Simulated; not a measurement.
# Geometry relaxation, with input and output: C2H8OSi (part 1 of 2)

- system: C2H8OSi
- method: RKS PBE0-D4/def2-TZVP

The geometry is a transition state displaced along its imaginary mode. The reaction was set up to form Si1–H4 and to break Si1–C2 and C3–H4 (atoms counted from 1 in the order of the input); sticks are drawn by distance alone. Figures and captions count atoms from 1; the log counts them from 0 in places.

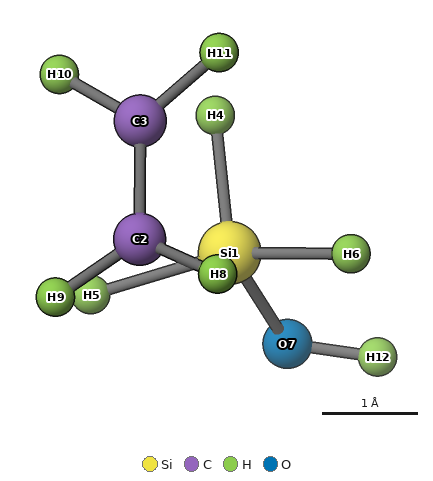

**Figure 1.** The structure as given in the input (ball-and-stick view, seen at a tilt; atoms are numbered from 1 in the order of the input). Bond lengths as drawn: C–C 1.31 Å, C–H 1.08 to 1.12 Å, H–O 0.96 Å, H–Si 1.46 to 1.57 Å and O–Si 1.65 Å.

### Results in brief

| quantity | value |
| --- | --- |
| outcome | converged |
| total energy | −12122.8623 eV |
| mean-field energy | −12122.7048 eV |
| dispersion energy | −0.1575 eV |
| SCF solution under orbital rotations | stable |
| largest force (length of the vector) at the end | 0.006 eV/Å |
| dipole moment | 1.37 D |
| hardware | 4 threads of Arm Neoverse V1, 23 GiB of memory available, shared host |
| wall time | 75 s (CPU time 4.7 min) |
| peak memory | 0.4 GiB |

### Input file
```yaml
crystal:
  periodic: [false, false, false]
  atoms:
    - {symbol: Si, position_ang: [0.363208, 0.828137, -0.305426]}
    - {symbol: C, position_ang: [-0.068335, -1.494879, 0.071705]}
    - {symbol: C, position_ang: [-1.144428, -0.896756, 0.533339]}
    - {symbol: H, position_ang: [-0.942031, 1.153765, 0.269482]}
    - {symbol: H, position_ang: [-0.087803, 0.376973, -1.720876]}
    - {symbol: H, position_ang: [1.145894, 0.559525, 1.028124]}
    - {symbol: O, position_ang: [1.381989, 1.982776, -0.904688]}
    - {symbol: H, position_ang: [0.736914, -1.742467, 0.747375]}
    - {symbol: H, position_ang: [-0.049908, -1.883854, -0.936797]}
    - {symbol: H, position_ang: [-2.064938, -0.686450, -0.076694]}
    - {symbol: H, position_ang: [-1.280749, -0.564880, 1.585384]}
    - {symbol: H, position_ang: [2.010286, 2.368011, -0.291029]}
basis:
  gaussian: {orbitals: def2-TZVP}
hamiltonian: {xc: pbe0, dispersion: d4}
relax: {f_tol: 0.005, max_steps: 200}
```

Command:
```bash
dft run in.yaml --threads 4 --pin off --events-out ev --progress --plain --max-ram 9574MiB
```

### Output
```
Functional definition: PBE0
  name "PBE0"
  cite "Adamo & Barone, J. Chem. Phys. 110, 6158 (1999) doi:10.1063/1.478522"
  cite "Perdew, Burke & Ernzerhof, Phys. Rev. Lett. 77, 3865 (1996) doi:10.1103/PhysRevLett.77.3865"
  parent pbe
  parameter a = 0.25
  parameter kappa = 0.804
  parameter beta = 0.06672455060314922
  exchange = (1 - a)*pbe_x(kappa = kappa, mu = beta*pi^2/3) + a*exact_x
  correlation = pbe_c(beta = beta)
1131 factors; their error is unknown
mean field evaluation 1: about -12112.3445 eV, gradient 6.9e1 eV
mean field evaluation 2: about -12101.7544 eV, gradient 9.9e1 eV
mean field evaluation 4: about -12121.4119 eV, gradient 5.3e0 eV
mean field evaluation 8: about -12121.4766 eV, gradient 3.9e-2 eV
mean field evaluation 16: about -12121.5035 eV, gradient 7.8e-5 eV
mean field -12121.50354247 eV, -445.4570389356 hartree, gradient 1.5e-5 eV, S^2 0.000000; 0 other end points of the search recorded, 0 dependent functions left out
the calculation of the forces begins
reference -12121.50357236 eV, -445.4570400339 hartree; 21, 21 occupied and 157, 157 virtual orbitals, 1131 factors
relax step   1: F+E_penalty+E_count = -12121.68879910 eV  Δ(F+E_penalty+E_count) = +0.000e0 eV  max|allowed force component| = 3.067e0 eV/Å  Δτ_max = 0.0000 Å  (28 SCF iters, accepted)
these checks for a lower state are left out or cut short: starts, cluster_reference, orbital_swaps, neighbouring_geometries, increment
1131 factors; their error is unknown
mean field -12122.03127940 eV, -445.4764329099 hartree, gradient 1.9e-5 eV, S^2 0.000000; 0 other end points of the search recorded, 0 dependent functions left out
[... from here on the field's lines of each further geometry are left out, up to the last ...]
relax step   2: F+E_penalty+E_count = -12122.21440386 eV  Δ(F+E_penalty+E_count) = -5.256e-1 eV  max|allowed force component| = 8.363e-1 eV/Å  Δτ_max = 0.1951 Å  (30 SCF iters, accepted)
relax step   3: F+E_penalty+E_count = -12122.55344897 eV  Δ(F+E_penalty+E_count) = -3.390e-1 eV  max|allowed force component| = 5.888e-1 eV/Å  Δτ_max = 0.1946 Å  (29 SCF iters, accepted)
relax step   4: F+E_penalty+E_count = -12122.73214757 eV  Δ(F+E_penalty+E_count) = -1.787e-1 eV  max|allowed force component| = 1.980e-1 eV/Å  Δτ_max = 0.2000 Å  (30 SCF iters, accepted)
relax step   5: F+E_penalty+E_count = -12122.82557783 eV  Δ(F+E_penalty+E_count) = -9.343e-2 eV  max|allowed force component| = 2.135e-1 eV/Å  Δτ_max = 0.1919 Å  (31 SCF iters, accepted)
relax step   6: F+E_penalty+E_count = -12122.85234336 eV  Δ(F+E_penalty+E_count) = -2.677e-2 eV  max|allowed force component| = 9.415e-2 eV/Å  Δτ_max = 0.2000 Å  (30 SCF iters, accepted)
relax step   7: F+E_penalty+E_count = -12122.85824175 eV  Δ(F+E_penalty+E_count) = -5.898e-3 eV  max|allowed force component| = 5.425e-2 eV/Å  Δτ_max = 0.1343 Å  (30 SCF iters, accepted)
relax step   8: F+E_penalty+E_count = -12122.84216810 eV  Δ(F+E_penalty+E_count) = +1.607e-2 eV  max|allowed force component| = 9.315e-1 eV/Å  Δτ_max = 0.1307 Å  (30 SCF iters, rejected (line search))
relax step   9: F+E_penalty+E_count = -12122.85978244 eV  Δ(F+E_penalty+E_count) = -1.541e-3 eV  max|allowed force component| = 4.365e-2 eV/Å  Δτ_max = 0.0613 Å  (29 SCF iters, accepted)
relax step  10: F+E_penalty+E_count = -12122.86029055 eV  Δ(F+E_penalty+E_count) = -5.081e-4 eV  max|allowed force component| = 2.960e-2 eV/Å  Δτ_max = 0.0372 Å  (30 SCF iters, accepted)
relax step  11: F+E_penalty+E_count = -12122.86017026 eV  Δ(F+E_penalty+E_count) = +1.203e-4 eV  max|allowed force component| = 5.472e-2 eV/Å  Δτ_max = 0.0403 Å  (30 SCF iters, rejected (line search))
relax step  12: F+E_penalty+E_count = -12122.86046299 eV  Δ(F+E_penalty+E_count) = -1.724e-4 eV  max|allowed force component| = 1.432e-2 eV/Å  Δτ_max = 0.0196 Å  (30 SCF iters, accepted)
relax step  13: F+E_penalty+E_count = -12122.86049977 eV  Δ(F+E_penalty+E_count) = -3.678e-5 eV  max|allowed force component| = 1.238e-2 eV/Å  Δτ_max = 0.0138 Å  (30 SCF iters, accepted)
relax step  14: F+E_penalty+E_count = -12122.86050933 eV  Δ(F+E_penalty+E_count) = -9.559e-6 eV  max|allowed force component| = 1.115e-2 eV/Å  Δτ_max = 0.0085 Å  (31 SCF iters, accepted)
relax step  15: F+E_penalty+E_count = -12122.86053223 eV  Δ(F+E_penalty+E_count) = -2.290e-5 eV  max|allowed force component| = 5.667e-3 eV/Å  Δτ_max = 0.0033 Å  (31 SCF iters, accepted)
relax step  16: F+E_penalty+E_count = -12122.86057810 eV  Δ(F+E_penalty+E_count) = -4.588e-5 eV  max|allowed force component| = 8.405e-3 eV/Å  Δτ_max = 0.0140 Å  (30 SCF iters, accepted)
relax step  17: F+E_penalty+E_count = -12122.86064568 eV  Δ(F+E_penalty+E_count) = -6.758e-5 eV  max|allowed force component| = 2.254e-2 eV/Å  Δτ_max = 0.0294 Å  (30 SCF iters, accepted)
relax step  18: F+E_penalty+E_count = -12122.86070296 eV  Δ(F+E_penalty+E_count) = -5.728e-5 eV  max|allowed force component| = 3.897e-2 eV/Å  Δτ_max = 0.0328 Å  (30 SCF iters, accepted)
relax step  19: F+E_penalty+E_count = -12122.86077920 eV  Δ(F+E_penalty+E_count) = -7.624e-5 eV  max|allowed force component| = 3.400e-2 eV/Å  Δτ_max = 0.0080 Å  (31 SCF iters, accepted)
relax step  20: F+E_penalty+E_count = -12122.86101385 eV  Δ(F+E_penalty+E_count) = -2.346e-4 eV  max|allowed force component| = 5.530e-2 eV/Å  Δτ_max = 0.0597 Å  (29 SCF iters, accepted)
relax step  21: F+E_penalty+E_count = -12122.86114410 eV  Δ(F+E_penalty+E_count) = -1.303e-4 eV  max|allowed force component| = 3.921e-2 eV/Å  Δτ_max = 0.0130 Å  (31 SCF iters, accepted)
relax step  22: F+E_penalty+E_count = -12122.86151142 eV  Δ(F+E_penalty+E_count) = -3.673e-4 eV  max|allowed force component| = 2.444e-2 eV/Å  Δτ_max = 0.0666 Å  (30 SCF iters, accepted)
relax step  23: F+E_penalty+E_count = -12122.86046237 eV  Δ(F+E_penalty+E_count) = +1.049e-3 eV  max|allowed force component| = 1.002e-1 eV/Å  Δτ_max = 0.1197 Å  (30 SCF iters, rejected (line search))
relax step  24: F+E_penalty+E_count = -12122.86182549 eV  Δ(F+E_penalty+E_count) = -3.141e-4 eV  max|allowed force component| = 3.110e-2 eV/Å  Δτ_max = 0.0502 Å  (30 SCF iters, accepted)
relax step  25: F+E_penalty+E_count = -12122.86189016 eV  Δ(F+E_penalty+E_count) = -6.467e-5 eV  max|allowed force component| = 4.848e-2 eV/Å  Δτ_max = 0.0498 Å  (30 SCF iters, accepted)
relax step  26: F+E_penalty+E_count = -12122.86200002 eV  Δ(F+E_penalty+E_count) = -1.099e-4 eV  max|allowed force component| = 2.582e-2 eV/Å  Δτ_max = 0.0035 Å  (32 SCF iters, accepted)
relax step  27: F+E_penalty+E_count = -12122.86208621 eV  Δ(F+E_penalty+E_count) = -8.619e-5 eV  max|allowed force component| = 6.025e-3 eV/Å  Δτ_max = 0.0085 Å  (32 SCF iters, accepted)
relax step  28: F+E_penalty+E_count = -12122.86213953 eV  Δ(F+E_penalty+E_count) = -5.333e-5 eV  max|allowed force component| = 6.102e-3 eV/Å  Δτ_max = 0.0229 Å  (29 SCF iters, accepted)
relax step  29: F+E_penalty+E_count = -12122.86211829 eV  Δ(F+E_penalty+E_count) = +2.124e-5 eV  max|allowed force component| = 2.530e-2 eV/Å  Δτ_max = 0.0548 Å  (30 SCF iters, rejected (line search))
relax step  30: F+E_penalty+E_count = -12122.86218302 eV  Δ(F+E_penalty+E_count) = -4.348e-5 eV  max|allowed force component| = 1.053e-2 eV/Å  Δτ_max = 0.0268 Å  (29 SCF iters, accepted)
relax step  31: F+E_penalty+E_count = -12122.86208854 eV  Δ(F+E_penalty+E_count) = +9.448e-5 eV  max|allowed force component| = 2.763e-2 eV/Å  Δτ_max = 0.0468 Å  (29 SCF iters, rejected (line search))
relax step  32: F+E_penalty+E_count = -12122.86221899 eV  Δ(F+E_penalty+E_count) = -3.598e-5 eV  max|allowed force component| = 1.128e-2 eV/Å  Δτ_max = 0.0232 Å  (29 SCF iters, accepted)
relax step  33: F+E_penalty+E_count = -12122.86222702 eV  Δ(F+E_penalty+E_count) = -8.030e-6 eV  max|allowed force component| = 7.499e-3 eV/Å  Δτ_max = 0.0089 Å  (32 SCF iters, accepted)
the calculation of the forces begins
reference -12122.70478392 eV, -445.5011837445 hartree; 21, 21 occupied and 157, 157 virtual orbitals, 1131 factors
relax step  34: F+E_penalty+E_count = -12122.86223286 eV  Δ(F+E_penalty+E_count) = -5.835e-6 eV  max|allowed force component| = 4.405e-3 eV/Å  Δτ_max = 0.0031 Å  (32 SCF iters, accepted)
1131 factors; their error is unknown
mean field evaluation 256: about -12122.7048 eV, gradient 6.4e-6 eV
```

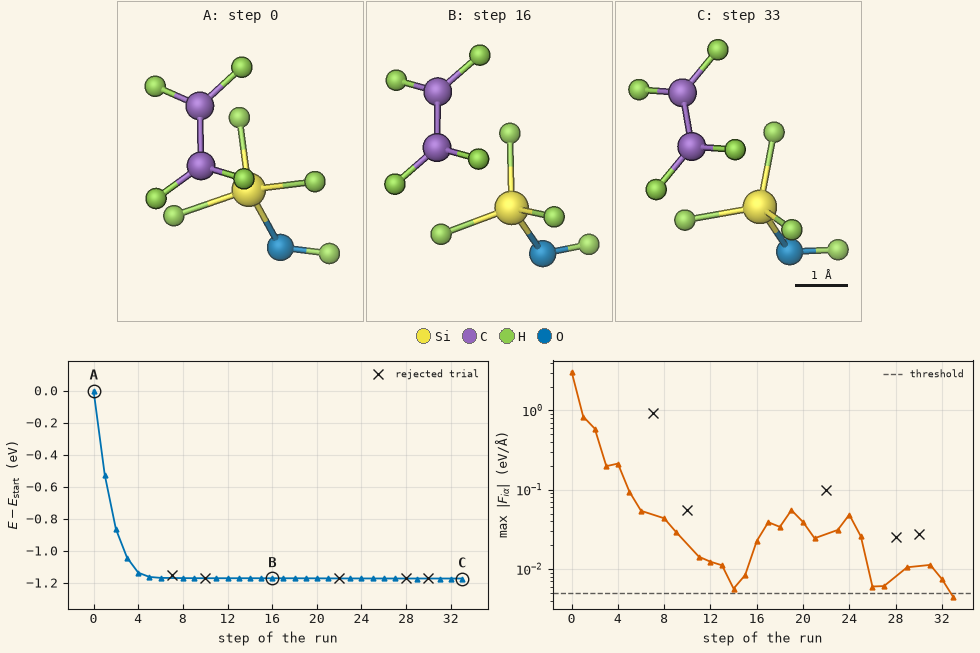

**Figure 2.** Frames of the relaxation (ball-and-stick view, seen at a tilt) above the curves, on which the letters mark them (the first geometry is step 0 here and step 1 in the log).

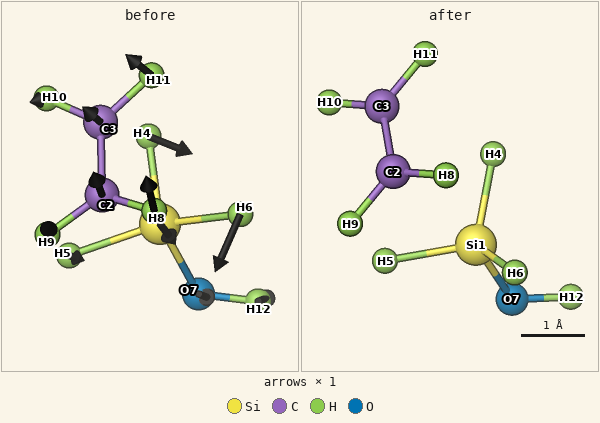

**Figure 3.** Before (left) and after (right) the relaxation, at one scale (ball-and-stick view, seen at a tilt). The black arrows give the displacements, at true length. The atom that moves furthest after the best rigid fit is H6 (1.02 Å). Largest moves by element: H 1.02 Å, O 0.63 Å, C 0.59 Å, Si 0.55 Å. Among the contacts that change: Si1–H6 1.569 → 1.488 Å, Si1–H5 1.553 → 1.480 Å, C3–H10 1.124 → 1.085 Å, C3–H11 1.112 → 1.085 Å. Among the angles that change: H5–Si1–H6 150.4° → 110.6°, H6–Si1–O7 96.9° → 111.0°, H5–Si1–O7 93.0° → 105.1°. Over 33 geometry steps the energy falls by 1.173 eV. Largest force component: 3.1 eV/Å at the start, 0.0044 eV/Å at the end. The line search rejected the trial steps at points 7, 10, 22, 28, 30 (counted from 0) and went back. (Atoms are counted from 1 in the order of the input.)

```
mean field -12122.70475082 eV, -445.5011825283 hartree, gradient 6.4e-6 eV, S^2 0.000000; 1 other end points of the search recorded, 0 dependent functions left out
the calculation of the forces begins
reference -12122.70478392 eV, -445.5011837445 hartree; 21, 21 occupied and 157, 157 virtual orbitals, 1131 factors
Total energy: -12122.86226595 eV, -445.5069711025 hartree
Atom 0 at     0.693072     1.245336    -0.445364 Å, force    -0.001369    -0.003526     0.003387 eV/Å
Atom 1 at    -0.352125    -1.935623     0.341751 Å, force    -0.004405    -0.003329     0.000942 eV/Å
Atom 2 at    -1.459060    -1.242071     0.560221 Å, force     0.001853    -0.000106    -0.000468 eV/Å
Atom 3 at    -0.350249     1.579195     0.562240 Å, force     0.001397    -0.000682    -0.002535 eV/Å
Atom 4 at     0.082516     0.625304    -1.642070 Å, force     0.001315     0.001045     0.002893 eV/Å
Atom 5 at     1.673547     0.318498     0.183042 Å, force    -0.002093     0.001597    -0.002274 eV/Å
Atom 6 at     1.439143     2.610285    -1.000771 Å, force     0.001909     0.003456     0.000164 eV/Å
Atom 7 at     0.316589    -2.210287     1.150189 Å, force    -0.000675     0.001147    -0.001468 eV/Å
Atom 8 at    -0.070619    -2.259535    -0.654462 Å, force     0.001067     0.003035     0.001377 eV/Å
Atom 9 at    -2.128505    -0.968718    -0.248318 Å, force     0.000820    -0.001369     0.001486 eV/Å
Atom 10 at    -1.742068    -0.920236     1.556486 Å, force     0.001305     0.000581    -0.002021 eV/Å
Atom 11 at     1.897857     3.157755    -0.363044 Å, force    -0.001125    -0.001848    -0.001482 eV/Å
Dipole moment:     0.057866     0.010034     0.278431 e Å
```

### Trajectory as extended XYZ (Å, eV, eV/Å), 18 of the 34 frames kept, from step=1 to step=34
```
12
Properties=species:S:1:pos:R:3:forces:R:3 step=1 energy=-12121.68880
Si    0.3632    0.8281   -0.3054    0.7557   0.2676  -0.3155
C    -0.0683   -1.4949    0.0717    0.7301  -1.1785  -0.2621
C    -1.1444   -0.8968    0.5333   -3.0670   0.9992   0.9833
H    -0.9420    1.1538    0.2695   -0.5006   0.7282   0.2070
H    -0.0878    0.3770   -1.7209    0.5061  -0.1191   0.9794
H     1.1459    0.5595    1.0281   -0.3796  -0.2134  -1.0115
O     1.3820    1.9828   -0.9047    0.1858   0.5404  -0.1633
H     0.7369   -1.7425    0.7474    0.1740  -0.0958  -0.1194
H    -0.0499   -1.8839   -0.9368    0.1827  -0.0343  -0.0133
H    -2.0649   -0.6865   -0.0767    1.1124  -0.4486   0.4410
H    -1.2807   -0.5649    1.5854    0.3812  -0.4296  -0.7497
H     2.0103    2.3680   -0.2910   -0.0808  -0.0161   0.0241
12
Properties=species:S:1:pos:R:3:forces:R:3 step=3 energy=-12122.55345
Si    0.4297    1.0176   -0.3492    0.2592   0.5803  -0.0873
C    -0.2063   -1.7104    0.1438   -0.2524   0.4780   0.1072
C    -1.2959   -1.0873    0.6099    0.5888   0.2035  -0.3094
H    -0.8743    1.4755    0.2350    0.1796   0.0647  -0.1009
H     0.1402    0.2925   -1.6077    0.0964  -0.1545   0.1580
H     1.2178    0.4423    0.7800   -0.0341  -0.1503  -0.2245
O     1.4020    2.2389   -0.9245   -0.1784   0.0872   0.0924
H     0.6866   -1.8324    0.7579   -0.3292  -0.2787  -0.0193
H    -0.0985   -1.9610   -0.9114   -0.1766  -0.2308   0.2696
H    -2.1082   -0.7890   -0.0484   -0.0677  -0.3503   0.0855
H    -1.3322   -0.6712    1.6139   -0.0720  -0.3380   0.0255
H     2.0392    2.5844   -0.2994   -0.0138   0.0889   0.0033
```
